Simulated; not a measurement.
# Magnons of LaTiO₃

LaTiO₃ (space group Pnma, No. 62); a = 5.616 Å, b = 7.915 Å and c = 5.634 Å. Magnons computed with PBEsol with a Hubbard term (U − J = 3.0 eV on Ti, a chosen value on which the result depends), from exchange couplings between the atomic moments.

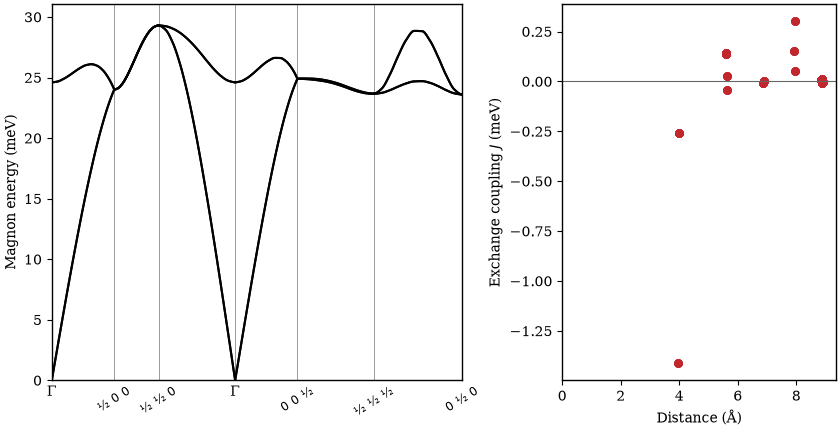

The order computed is antiferromagnetic, with moments of 0.62 μB on Ti. Of the magnetic orders that were compared for this material it has the lowest energy; the real crystal may still order differently. Four branches, one for each magnetic atom of the cell and coinciding in pairs, reach up to 29.3 meV, at (½, ½, 0). From Γ towards (½, 0, 0) the energy starts out roughly in proportion to the wavevector, as it should in an antiferromagnet. The right-hand panel shows the strongest couplings. The largest, −1.4 meV between Ti atoms 3.96 Å apart, favours antiparallel moments. Energies are minus the sum of J e·e′ over all pairs, each counted twice, with unit vectors e. Points other than Γ are given in units of the reciprocal lattice vectors of the cell. The energy of a magnon is set by couplings divided by the moment that turns. Here that is 0.9 μB an atom, more than the 0.6 μB inside the region counted as the atom: part of the spin density lies outside it. The calculation knows no magnetic anisotropy, which would open a small gap at Γ.

The run (SCF, exchange couplings and bands, from a saved state, PBEsol+U, spin-polarised, LaTiO3, 20 atoms, k-mesh 6×4×6, cutoff 420 eV) took 51 s on 1 × NVIDIA GB200 with 32 threads of Arm Neoverse V2, shared host. The earlier runs whose files it reads are not counted.
